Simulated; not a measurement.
**C₂H₁₀BN: reading failed and doubtful runs**

3 inputs were typed for C₂H₁₀BN. Each is run as it stands; the log then has to tell whether the result can be used.

Computed with an electronic-structure code, Gaussian basis. Level: the settings change from run to run.

## Step 1: The relaxed structure

The structure was relaxed beforehand with PBE0-D4 in a triple-zeta def2 set.

SMILES `[BH3-][NH+](C)C`, 14 atoms, charge 0, spin multiplicity 1.

Atoms are counted from 1 here; the program's logs count them from 0.

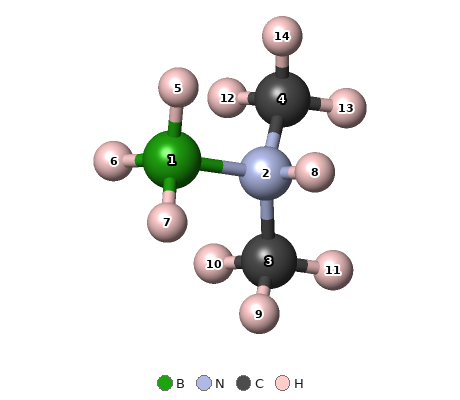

The geometry (boron green, nitrogen light blue, carbon dark grey, hydrogen pink); atoms are numbered from 1 in the order of the file.

## Step 2: Attempt 1

Input file in.yaml:

```yaml
crystal:
  periodic: [false, false, false]
  atoms:
    - {symbol: B, position_ang: [-0.844233, 0.293726, -1.371248]}
    - {symbol: N, position_ang: [0.145857, -0.015984, -0.212462]}
    - {symbol: C, position_ang: [0.693571, 0.836872, 1.010364]}
    - {symbol: C, position_ang: [-0.058706, -1.402511, 0.301719]}
    - {symbol: H, position_ang: [-0.794494, -0.370975, -1.951519]}
    - {symbol: H, position_ang: [-1.814726, 0.359607, -0.586879]}
    - {symbol: H, position_ang: [-0.511029, 1.617606, -1.428217]}
    - {symbol: H, position_ang: [1.122292, -0.152885, -0.792656]}
    - {symbol: H, position_ang: [0.668147, 2.032784, 0.613510]}
    - {symbol: H, position_ang: [-0.278866, 0.953585, 1.382919]}
    - {symbol: H, position_ang: [1.332604, 0.652251, 1.589707]}
    - {symbol: H, position_ang: [-0.868728, -1.518175, 0.770314]}
    - {symbol: H, position_ang: [1.198543, -1.703306, 0.961328]}
    - {symbol: H, position_ang: [-0.013630, -2.190638, -0.532344]}
basis:
  gaussian: {orbitals: cc-pVTZ-DK, nuclear_model: gaussian}
hamiltonian: {xc: {name: rPW86-PBE}, dispersion: d4}
accuracy: high
relax: {f_tol: 0.001, max_steps: 2}
```

Launch:

```sh
$ dft run in.yaml --threads 4 --pin off --events-out ev --progress --plain --max-ram 10444MiB
```

Log:

```text
Functional definition: rPW86-PBE
  name "rPW86-PBE"
  cite "Murray, Lee & Langreth, J. Chem. Theory Comput. 5, 2754 (2009) doi:10.1021/ct900365q"
  cite "Perdew, Burke & Ernzerhof, Phys. Rev. Lett. 77, 3865 (1996) doi:10.1103/PhysRevLett.77.3865"
  parent pbe
  exchange = rpw86_x
  correlation = pbe_c
5231 factors; integrals over basis functions are off by at most 1.7e-9 eV
mean field evaluation 1: about -4394.0174 eV, gradient 7.8e1 eV
mean field evaluation 2: about -4367.1295 eV, gradient 1.2e2 eV
mean field evaluation 4: about -4409.6990 eV, gradient 1.3e1 eV
mean field evaluation 8: about -4410.0210 eV, gradient 2.9e-1 eV
mean field evaluation 16: about -4410.0211 eV, gradient 6.0e-5 eV
mean field -4410.02113834 eV, -162.0652876143 hartree, gradient 1.6e-8 eV, S^2 0.000000; 0 other end points of the search recorded, 0 dependent functions left out
the calculation of the forces begins
reference -4410.02115311 eV, -162.0652881571 hartree; 17, 17 occupied and 243, 243 virtual orbitals, 5231 factors
relax step   1: F+E_penalty+E_count = -4410.30544183 eV  Δ(F+E_penalty+E_count) = +0.000e0 eV  max|allowed force component| = 1.600e1 eV/Å  Δτ_max = 0.0000 Å  (36 SCF iters, accepted)
these checks for a lower state are left out or cut short: starts, cluster_reference, orbital_swaps, neighbouring_geometries, increment
5256 factors; integrals over basis functions are off by at most 2.9e-9 eV
mean field evaluation 32: about -4416.5357 eV, gradient 7.8e-4 eV
mean field -4416.53570322 eV, -162.3046934578 hartree, gradient 2.1e-8 eV, S^2 0.000000; 0 other end points of the search recorded, 0 dependent functions left out
the calculation of the forces begins
reference -4416.53571817 eV, -162.3046940072 hartree; 17, 17 occupied and 243, 243 virtual orbitals, 5256 factors
relax step   2: F+E_penalty+E_count = -4416.79978760 eV  Δ(F+E_penalty+E_count) = -6.494e0 eV  max|allowed force component| = 3.663e0 eV/Å  Δτ_max = 0.1937 Å  (43 SCF iters, accepted)
Error: geometry relaxation did not converge after 2 steps: max|allowed force component| = 3.66e0 eV/Å (threshold 1.0e-3). Raise `relax.max_steps` over both its present limit and 2, loosen `relax.f_tol`, or start from a geometry closer to equilibrium. Where this run's directory can be resumed (`checkpoint.write`), a resume goes on for up to `relax.max_steps` more
```

Wall time 77 s (4 threads of Arm Neoverse V1, shared host); peak memory 2.5 GiB.

What is wrong: It stopped unconverged. The relaxation is allowed too few steps for its threshold. The start was also shaken off the relaxed geometry, so there is far to go. Fix: raise relax.max_steps.

## Step 3: Attempt 2

Input file in.yaml:

```yaml
crystal:
  periodic: [false, false, false]
  atoms:
    - {symbol: B, position_ang: [-1.008869, 0.474499, -0.974296]}
    - {symbol: N, position_ang: [0.295874, -0.018709, -0.321958]}
    - {symbol: C, position_ang: [0.329096, 0.923689, 1.030938]}
    - {symbol: C, position_ang: [0.095532, -1.075349, 0.377230]}
    - {symbol: H, position_ang: [-0.842434, -0.234763, -2.356174]}
    - {symbol: H, position_ang: [-1.725001, 0.471851, -0.346556]}
    - {symbol: H, position_ang: [-0.533885, 1.487116, -1.420122]}
    - {symbol: H, position_ang: [1.403219, 0.131084, -0.878111]}
    - {symbol: H, position_ang: [0.846874, 2.137237, 0.367010]}
    - {symbol: H, position_ang: [-0.336908, 0.759932, 1.589103]}
    - {symbol: H, position_ang: [1.224086, 0.695151, 1.652068]}
    - {symbol: H, position_ang: [1.079876, -1.673104, 0.974662]}
    - {symbol: H, position_ang: [1.079876, -1.673104, 0.974662]}
    - {symbol: H, position_ang: [0.323018, -2.362490, -0.558865]}
basis:
  gaussian: {orbitals: pcseg-2}
hamiltonian: {xc: {name: HF}, pseudopotentials: {relativity: none}}
correlation: {method: ccsd}
scf: {lower_state_search: full}
```

Launched as before.

Log:

```text
Error: two nuclei lie on one point
```

Run time: 0.05 s. Hardware: 4 threads of Arm Neoverse V1, shared host.

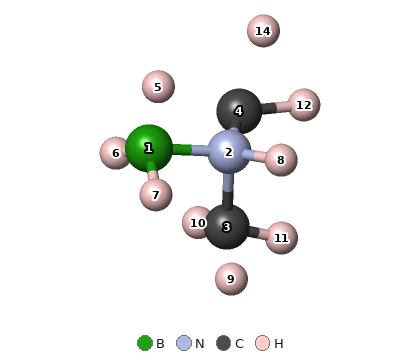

The geometry of this input.

Diagnosis: The program refused the input. One atom was put on top of another. The shortest distance is 0.00 Å (H12–H13), against 1.02 Å in the relaxed molecule. Its coordinates are also moved off the relaxed structure. Fix: restore the atom's position.

## Step 4: Attempt 3

Input file in.yaml:

```yaml
crystal:
  periodic: [true, true, true]
  atoms:
    - {symbol: B, position_ang: [-0.864808, 0.388458, -1.111706]}
    - {symbol: N, position_ang: [0.330893, 0.095502, -0.172080]}
    - {symbol: C, position_ang: [0.465454, 0.930648, 1.005786]}
    - {symbol: C, position_ang: [0.178226, -1.567277, 0.257379]}
    - {symbol: H, position_ang: [-0.789150, -0.354977, -2.163677]}
    - {symbol: H, position_ang: [-1.827798, 0.405976, -0.503744]}
    - {symbol: H, position_ang: [-0.614537, 1.816412, -1.501146]}
    - {symbol: H, position_ang: [1.141826, -0.060440, -0.701283]}
    - {symbol: H, position_ang: [0.476834, 1.867088, 0.680069]}
    - {symbol: H, position_ang: [-0.513826, 0.869036, 1.553764]}
    - {symbol: H, position_ang: [1.509980, 0.618695, 1.627620]}
    - {symbol: H, position_ang: [-0.871519, -1.352119, 0.949778]}
    - {symbol: H, position_ang: [1.090118, -1.651668, 1.031529]}
    - {symbol: H, position_ang: [0.152338, -1.923635, -0.595760]}
basis:
  gaussian: {orbitals: def2-SVP}
hamiltonian: {xc: {name: LC-wPBE}}
accuracy: high
output: {forces: true}
```

Same command.

Log:

```text
Error: YAML parse error: error: line 2 column 3: crystal: missing field `lattice` (a structure is typed as `lattice` and `atoms`, a molecule's as `atoms` in Å alone, or read from a run's directory, `checkpoint`)
 --> <input>:2:3
  |
1 | crystal:
2 |   periodic: [true, true, true]
  |   ^ crystal: missing field `lattice` (a structure is typed as `lattice` and `atoms`, a molecule's as `atoms` in Å alone, or read from a run's directory, `checkpoint`)
3 |   atoms:
4 |     - {symbol: B, position_ang: [-0.864808, 0.388458, -1.111706]}
  |
```

Wall time 0.05 s (4 threads of Arm Neoverse V1, shared host).

**Diagnosis.** The program refused the input. The molecule is marked periodic without a cell. Its coordinates are also moved off the relaxed structure. Fix: set periodic to false, or give a lattice.

## Step 5: How the tries ended

```
attempt                 level          ended                                                      cause    time
      1  rPW86-PBE/cc-pVTZ-DK  not converged  the relaxation is allowed too few steps for its threshold    77 s
      2          CCSD/pcseg-2        refused                         one atom was put on top of another  0.05 s
      3      LC-wPBE/def2-SVP        refused             the molecule is marked periodic without a cell  0.05 s
```

1 not converged, 2 refused. A refusal costs next to no computing time.
